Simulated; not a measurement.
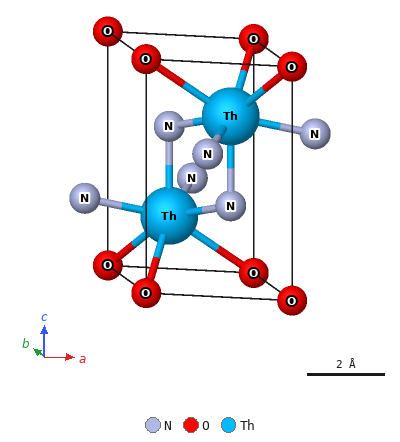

The input geometry (ball-and-stick view of the cell of the calculation, seen slightly off an axis; bonded neighbours outside the cell are drawn too).

## Run report: Th2N2O, geometry relaxation (part 1 of 2)

Th2N2O (P-3m1, 5 atoms in the cell), computed with DFT PBE, scalar-relativistic, plane waves, PAW, no spin polarisation.

The structure derives from a Materials Project entry. It belongs to a series of runs on one base structure; here: volume 16.750 Å³/atom.

**The program's output**
```
Engine: dft, aarch64-unknown-linux-gnu
Pseudopotentials: kind: paw
Pseudopotential: N, paw, valence charge 5, recommended cutoff 420 eV (normal), N.paw
Pseudopotential: O, paw, valence charge 6, recommended cutoff 420 eV (normal), O.paw
Pseudopotential: Th, paw, valence charge 12, recommended cutoff 420 eV (normal), Th.paw
Functional definition: PBE
  parameter kappa = 0.804
  parameter beta = 0.06672455060314922
  exchange = pbe_x(kappa = kappa, mu = beta*pi^2/3)
  correlation = pbe_c(beta = beta)
Crystal: 5 atoms, lattice volume = 83.751 Å³
Basis set: ecut = 420 eV, 1677 PW (Γ), exchange–correlation on 54×54×90 points (8 copies of the dense FFT grid, shifted against one another)
Bands: 25, of which v1, the nominal top of the filled ones, is band 20 counted from 1 (19 counted from 0)
Symmetry: 12 space group operations
Space group: P-3m1 (ITA 164), of the structure as read, at distance tolerance 4.4e-5 Å
k-points: 24 of 144
Non-local potential: N, projectors of the file, l = 0: 2, l = 1: 2, l = 2: 1
Non-local potential: O, projectors of the file, l = 0: 2, l = 1: 2, l = 2: 1
Non-local potential: Th, projectors of the file, l = 0: 3, l = 1: 2, l = 2: 2, l = 3: 3
PAW form: soft (Blöchl's): semilocal exchange-correlation on the pseudo side does not see the compensation charge
PAW one-centre angular grid: N, 110 points (default); XC on 64 Gauss nodes
PAW one-centre angular grid: O, 110 points (default); XC on 64 Gauss nodes
PAW one-centre angular grid: Th, 590 points (default); XC on 64 Gauss nodes
Initial density: superposition of atomic densities (neutral atoms: chi_scale 0, normalization atom), corrected by the library's trained network
Initial wavefunctions: pseudopotential atomic-orbital guess
Functional: x = pbe(κ = 0.804, μ = 0.2195149727645171), c = pbe(β = 0.06672455060314922)
SCF iter   1: F=—  HF=-27811.512376 eV  |F-HF|=—  |Δ(HF+E_count)|=         —  Δρ=3.56e-3  dr2=9.05e-3  ethr=1.77e-3  ⟨swp⟩=5.1  Hψ=2808  notcnv=0
preconditioner: auto → Resta (q_TF=auto, 2.412 Å⁻¹)  ε∞=5.1  [insulator: Δε(μ)=1.823 eV  Ē_g=11.976 eV  σ=0.050 eV  W_gap=1.00  n_scr=22 (ndim 8)  ℏωp=24.3 eV  f_vac=0.000  D(μ)=0.00/eV (n_scr^D=0)  ε∞_Penn≈5.1]
SCF iter   2: F=—  HF=-27811.514586 eV  |F-HF|=—  |Δ(HF+E_count)|=   2.21e-3  Δρ=2.14e-3  dr2=1.98e-3  ethr=2.26e-5  ⟨swp⟩=2.1  Hψ=1263  notcnv=0  defer=7
SCF iter   3: F=—  HF=-27811.515636 eV  |F-HF|=—  |Δ(HF+E_count)|=   1.05e-3  Δρ=1.07e-3  dr2=8.62e-4  ethr=4.95e-6  ⟨swp⟩=2.0  Hψ=943  notcnv=0  defer=7
SCF iter   4: F=—  HF=-27811.516030 eV  |F-HF|=—  |Δ(HF+E_count)|=   3.94e-4  Δρ=1.79e-4  dr2=3.70e-5  ethr=2.16e-6  ⟨swp⟩=2.2  Hψ=885  notcnv=0  defer=7
SCF iter   5: F=—  HF=-27811.516038 eV  |F-HF|=—  |Δ(HF+E_count)|=   7.84e-6  Δρ=5.18e-5  dr2=2.02e-6  ethr=9.25e-8  ⟨swp⟩=2.9  Hψ=1128  notcnv=0  defer=7
SCF iter   6: F=—  HF=-27811.516040 eV  |F-HF|=—  |Δ(HF+E_count)|=   1.63e-6  Δρ=1.79e-5  dr2=3.19e-7  ethr=5.05e-9  ⟨swp⟩=2.8  Hψ=981  notcnv=0  defer=7
SCF iter   7: F=—  HF=-27811.516040 eV  |F-HF|=—  |Δ(HF+E_count)|=   1.08e-7  Δρ=1.34e-5  dr2=1.51e-7  ethr=2.50e-10  ⟨swp⟩=11.8  Hψ=2988  notcnv=0
SCF iter   8: F=-27811.516040 eV  HF=-27811.516040 eV  |F-HF|=5.76e-9  |Δ(HF+E_count)|=  9.31e-10  Δρ=4.39e-6  dr2=1.70e-8  ethr=2.50e-10  ⟨swp⟩=4.0  Hψ=1873  notcnv=0
SCF 1 converged in 8 iterations: F = -27811.516040 eV  dr2 = 1.70e-8
  greatest PAW one-centre occupation: 0.979 electrons in one spin orbital (limit 2), on the Th atom at site 4 (counted from 0), in its partial waves of l = 0
relax step   1: F+E_penalty+E_count = -27811.51603969 eV  Δ(F+E_penalty+E_count) = +0.000e0 eV  max|allowed force component| = 6.770e-1 eV/Å  Δτ_max = 0.0000 Å  P = -1.886 GPa  Ω = 83.751 Å³  fix = [volume]  reactions: volume -1.886 GPa  (8 SCF iters, dr2 threshold 1.00e-7 eV, accepted)
Basis set: ecut = 420 eV, 1641 PW (Γ), exchange–correlation on 54×54×90 points (8 copies of the dense FFT grid, shifted against one another)
Initial density: handed on by an earlier stage of this run
Initial wavefunctions: those handed on with the density
iter 1 solved again at ethr=1.74e-3 eV; its pass at ethr=3.10e-3 eV (dr2=6.98e-1 eV) is discarded
SCF iter   1: F=—  HF=-27811.438268 eV  |F-HF|=—  |Δ(HF+E_count)|=         —  Δρ=2.19e-2  dr2=7.15e-1  ethr=1.74e-3  ⟨swp⟩=1.0  Hψ=4485  notcnv=0
preconditioner: auto → Resta (q_TF=auto, 2.412 Å⁻¹)  ε∞=5.3  [insulator: Δε(μ)=1.200 eV  Ē_g=11.722 eV  σ=0.050 eV  W_gap=1.00  n_scr=22 (ndim 8)  ℏωp=24.3 eV  f_vac=0.007  D(μ)=0.00/eV (n_scr^D=0)  ε∞_Penn≈5.3]
SCF iter   2: F=—  HF=-27811.328863 eV  |F-HF|=—  |Δ(HF+E_count)|=   1.09e-1  Δρ=9.65e-3  dr2=7.34e-2  ethr=1.74e-3  ⟨swp⟩=2.0  Hψ=968  notcnv=0
SCF iter   3: F=—  HF=-27811.314250 eV  |F-HF|=—  |Δ(HF+E_count)|=   1.46e-2  Δρ=3.83e-3  dr2=1.61e-2  ethr=1.83e-4  ⟨swp⟩=2.8  Hψ=1177  notcnv=0  defer=24
SCF iter   4: F=—  HF=-27811.312511 eV  |F-HF|=—  |Δ(HF+E_count)|=   1.74e-3  Δρ=1.82e-3  dr2=3.67e-3  ethr=4.03e-5  ⟨swp⟩=3.0  Hψ=1002  notcnv=0  defer=24
SCF iter   5: F=—  HF=-27811.312111 eV  |F-HF|=—  |Δ(HF+E_count)|=   3.99e-4  Δρ=7.05e-4  dr2=4.50e-4  ethr=9.16e-6  ⟨swp⟩=2.0  Hψ=810  notcnv=0  defer=24
SCF iter   6: F=—  HF=-27811.312133 eV  |F-HF|=—  |Δ(HF+E_count)|=   2.17e-5  Δρ=1.14e-4  dr2=1.51e-5  ethr=1.12e-6  ⟨swp⟩=2.0  Hψ=828  notcnv=0  defer=24
SCF iter   7: F=—  HF=-27811.312148 eV  |F-HF|=—  |Δ(HF+E_count)|=   1.48e-5  Δρ=3.26e-5  dr2=1.32e-6  ethr=3.78e-8  ⟨swp⟩=2.0  Hψ=967  notcnv=0  defer=24
SCF iter   8: F=-27811.312148 eV  HF=-27811.312148 eV  |F-HF|=1.86e-8  |Δ(HF+E_count)|=   8.64e-7  Δρ=7.04e-6  dr2=6.33e-8  ethr=1.25e-9  ⟨swp⟩=13.3  Hψ=3249  notcnv=0
SCF 2 converged in 8 iterations: F = -27811.312148 eV  dr2 = 6.33e-8
relax step   2: F+E_penalty+E_count = -27811.31214847 eV  Δ(F+E_penalty+E_count) = +2.039e-1 eV  max|allowed force component| = 2.277e0 eV/Å  Δτ_max = 0.1297 Å  P = -8.213 GPa  Ω = 83.751 Å³  energy of the carried Pulay correction = +2.020e-16 eV  fix = [volume]  (8 SCF iters, dr2 threshold 5.00e-7 eV, rejected (line search))
iter 1 solved again at ethr=6.72e-4 eV; its pass at ethr=3.10e-3 eV (dr2=2.69e-1 eV) is discarded
SCF iter   1: F=—  HF=-27811.595954 eV  |F-HF|=—  |Δ(HF+E_count)|=         —  Δρ=1.40e-2  dr2=2.71e-1  ethr=6.72e-4  ⟨swp⟩=1.2  Hψ=4374  notcnv=0  defer=1
preconditioner: auto → Resta (q_TF=auto, 2.412 Å⁻¹)  ε∞=5.1  [insulator: Δε(μ)=2.046 eV  Ē_g=11.978 eV  σ=0.050 eV  W_gap=1.00  n_scr=22 (ndim 8)  ℏωp=24.3 eV  f_vac=0.000  D(μ)=0.00/eV (n_scr^D=0)  ε∞_Penn≈5.1]
SCF iter   2: F=—  HF=-27811.549370 eV  |F-HF|=—  |Δ(HF+E_count)|=   4.66e-2  Δρ=5.86e-3  dr2=2.91e-2  ethr=6.72e-4  ⟨swp⟩=2.5  Hψ=981  notcnv=0
SCF iter   3: F=—  HF=-27811.543703 eV  |F-HF|=—  |Δ(HF+E_count)|=   5.67e-3  Δρ=2.51e-3  dr2=7.40e-3  ethr=7.28e-5  ⟨swp⟩=2.5  Hψ=1099  notcnv=0  defer=21
SCF iter   4: F=—  HF=-27811.542600 eV  |F-HF|=—  |Δ(HF+E_count)|=   1.10e-3  Δρ=7.05e-4  dr2=3.93e-4  ethr=1.85e-5  ⟨swp⟩=2.1  Hψ=986  notcnv=0  defer=21
SCF iter   5: F=—  HF=-27811.542578 eV  |F-HF|=—  |Δ(HF+E_count)|=   2.14e-5  Δρ=3.65e-4  dr2=8.83e-5  ethr=9.82e-7  ⟨swp⟩=2.0  Hψ=928  notcnv=0  defer=21
SCF iter   6: F=—  HF=-27811.542580 eV  |F-HF|=—  |Δ(HF+E_count)|=   2.17e-6  Δρ=1.28e-4  dr2=1.32e-5  ethr=2.21e-7  ⟨swp⟩=2.3  Hψ=823  notcnv=0  defer=21
SCF iter   7: F=—  HF=-27811.542587 eV  |F-HF|=—  |Δ(HF+E_count)|=   6.27e-6  Δρ=2.58e-5  dr2=6.06e-7  ethr=3.29e-8  ⟨swp⟩=2.6  Hψ=981  notcnv=0  defer=21
SCF iter   8: F=—  HF=-27811.542587 eV  |F-HF|=—  |Δ(HF+E_count)|=   5.03e-7  Δρ=3.27e-6  dr2=1.49e-8  ethr=1.51e-9  ⟨swp⟩=2.5  Hψ=1020  notcnv=0  defer=21
SCF iter   9: F=-27811.542587 eV  HF=-27811.542587 eV  |F-HF|=2.76e-10  |Δ(HF+E_count)|=   1.21e-8  Δρ=5.84e-7  dr2=4.19e-10  ethr=8.00e-12  ⟨swp⟩=12.1  Hψ=3197  notcnv=0
SCF 3 converged in 9 iterations: F = -27811.542587 eV  dr2 = 4.19e-10
relax step   3: F+E_penalty+E_count = -27811.54258709 eV  Δ(F+E_penalty+E_count) = -2.655e-2 eV  max|allowed force component| = 1.016e-1 eV/Å  Δτ_max = 0.0378 Å  P = -4.201 GPa  Ω = 83.751 Å³  energy of the carried Pulay correction = +6.733e-17 eV  fix = [volume]  reactions: volume -4.201 GPa  (9 SCF iters, accepted)
iter 1 solved again at ethr=7.97e-7 eV; its pass at ethr=3.10e-3 eV (dr2=3.19e-4 eV) is discarded
SCF iter   1: F=—  HF=-27811.543154 eV  |F-HF|=—  |Δ(HF+E_count)|=         —  Δρ=5.06e-4  dr2=3.06e-4  ethr=7.97e-7  ⟨swp⟩=2.1  Hψ=3699  notcnv=0
preconditioner: auto → Resta (q_TF=auto, 2.412 Å⁻¹)  ε∞=5.2  [insulator: Δε(μ)=1.929 eV  Ē_g=11.929 eV  σ=0.050 eV  W_gap=1.00  n_scr=22 (ndim 8)  ℏωp=24.3 eV  f_vac=0.000  D(μ)=0.00/eV (n_scr^D=0)  ε∞_Penn≈5.2]
SCF iter   2: F=—  HF=-27811.543094 eV  |F-HF|=—  |Δ(HF+E_count)|=   5.94e-5  Δρ=2.11e-4  dr2=3.04e-5  ethr=7.64e-7  ⟨swp⟩=2.0  Hψ=863  notcnv=0
SCF iter   3: F=—  HF=-27811.543089 eV  |F-HF|=—  |Δ(HF+E_count)|=   5.26e-6  Δρ=9.56e-5  dr2=7.58e-6  ethr=7.60e-8  ⟨swp⟩=2.0  Hψ=816  notcnv=0
SCF iter   4: F=-27811.543088 eV  HF=-27811.543088 eV  |F-HF|=2.13e-7  |Δ(HF+E_count)|=   7.19e-7  Δρ=2.48e-5  dr2=4.78e-7  ethr=1.25e-9  ⟨swp⟩=5.6  Hψ=3268  notcnv=0
SCF 4 converged in 4 iterations: F = -27811.543088 eV  dr2 = 4.78e-7
relax step   4: F+E_penalty+E_count = -27811.54308795 eV  Δ(F+E_penalty+E_count) = -5.009e-4 eV  max|allowed force component| = 1.858e-2 eV/Å  Δτ_max = 0.0035 Å  P = -4.028 GPa  Ω = 83.751 Å³  energy of the carried Pulay correction = +1.347e-16 eV  fix = [volume]  reactions: volume -4.028 GPa  (4 SCF iters, dr2 threshold 5.00e-7 eV, accepted)
Initial wavefunctions: pseudopotential atomic-orbital guess (no wavefunctions were taken with the density)
iter 1 solved again at ethr=7.47e-9 eV; its pass at ethr=3.10e-3 eV (dr2=2.99e-6 eV) is discarded
SCF iter   1: F=—  HF=-27811.543247 eV  |F-HF|=—  |Δ(HF+E_count)|=         —  Δρ=8.88e-5  dr2=1.03e-6  ethr=7.47e-9  ⟨swp⟩=5.1  Hψ=5252  notcnv=0
preconditioner: auto → Resta (q_TF=auto, 2.412 Å⁻¹)  ε∞=5.2  [insulator: Δε(μ)=1.925 eV  Ē_g=11.927 eV  σ=0.050 eV  W_gap=1.00  n_scr=22 (ndim 8)  ℏωp=24.3 eV  f_vac=0.000  D(μ)=0.00/eV (n_scr^D=0)  ε∞_Penn≈5.2]
SCF iter   2: F=—  HF=-27811.543247 eV  |F-HF|=—  |Δ(HF+E_count)|=   2.77e-7  Δρ=4.65e-5  dr2=2.67e-7  ethr=2.57e-9  ⟨swp⟩=2.0  Hψ=837  notcnv=0
SCF iter   3: F=—  HF=-27811.543250 eV  |F-HF|=—  |Δ(HF+E_count)|=   3.20e-6  Δρ=2.01e-5  dr2=8.94e-8  ethr=6.68e-10  ⟨swp⟩=2.0  Hψ=1016  notcnv=0
SCF iter   4: F=—  HF=-27811.543251 eV  |F-HF|=—  |Δ(HF+E_count)|=   6.15e-7  Δρ=2.35e-6  dr2=5.89e-9  ethr=2.23e-10  ⟨swp⟩=2.0  Hψ=1022  notcnv=0
SCF iter   5: F=—  HF=-27811.543251 eV  |F-HF|=—  |Δ(HF+E_count)|=   5.42e-9  Δρ=1.91e-6  dr2=3.65e-9  ethr=8.00e-12  ⟨swp⟩=8.2  Hψ=2606  notcnv=0
SCF iter   6: F=-27811.543251 eV  HF=-27811.543251 eV  |F-HF|=7.28e-11  |Δ(HF+E_count)|=  4.77e-10  Δρ=3.12e-7  dr2=8.88e-11  ethr=8.00e-12  ⟨swp⟩=4.1  Hψ=1910  notcnv=0
SCF 5 converged in 6 iterations: F = -27811.543251 eV  dr2 = 8.88e-11
relax step   5: F+E_penalty+E_count = -27811.54325074 eV  Δ(F+E_penalty+E_count) = -1.628e-4 eV  max|allowed force component| = 1.892e-2 eV/Å  Δτ_max = 0.0000 Å  P = -4.029 GPa  Ω = 83.751 Å³  fix = [volume]  reactions: volume -4.029 GPa  stress off target by 1.85e-3 GPa on what of the cell is left free  SCF on the basis re-selected at this cell (its energy is not comparable with the rows above)  (6 SCF iters)
```

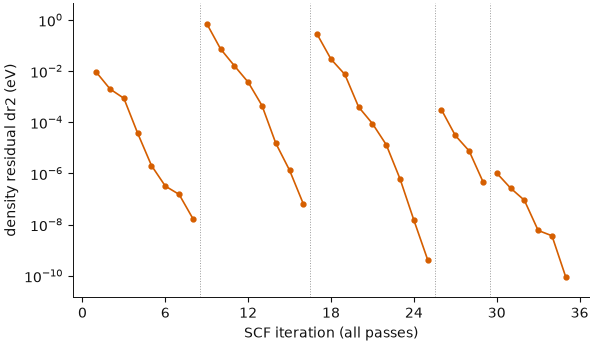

Convergence of the self-consistent field: density residual dr2 against the SCF iteration. The dotted lines part the SCF passes of the relaxation: geometry steps, rejected trials and re-solves on a re-selected basis. The 5 passes take 4 to 9 iterations each, 35 in all.

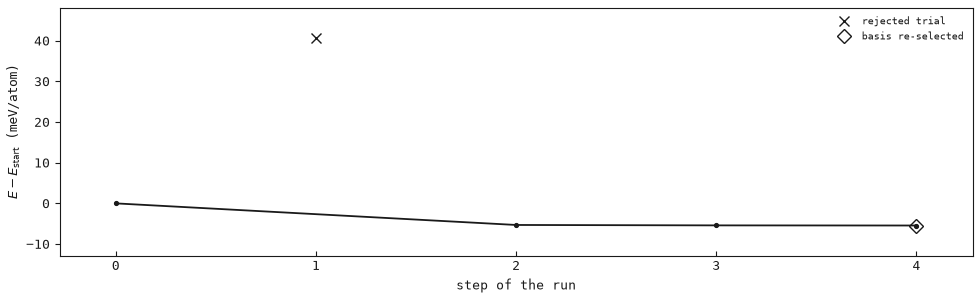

Progress of the relaxation, step by step (the first geometry is step 0 here and step 1 in the log).

Time and hardware: the PBE fixed-volume relaxation behind this (5 atoms in its input) took 3.9 s of wall time on 8 threads of Arm Neoverse V1, with a peak memory of 0.51 GiB. Launch command: `dft run input.yaml --threads 8 --pin off --max-ram 12288MiB --backend cpu --events-out ev --progress --plain --runs-dir out`. The host was shared, and the program was a development build.
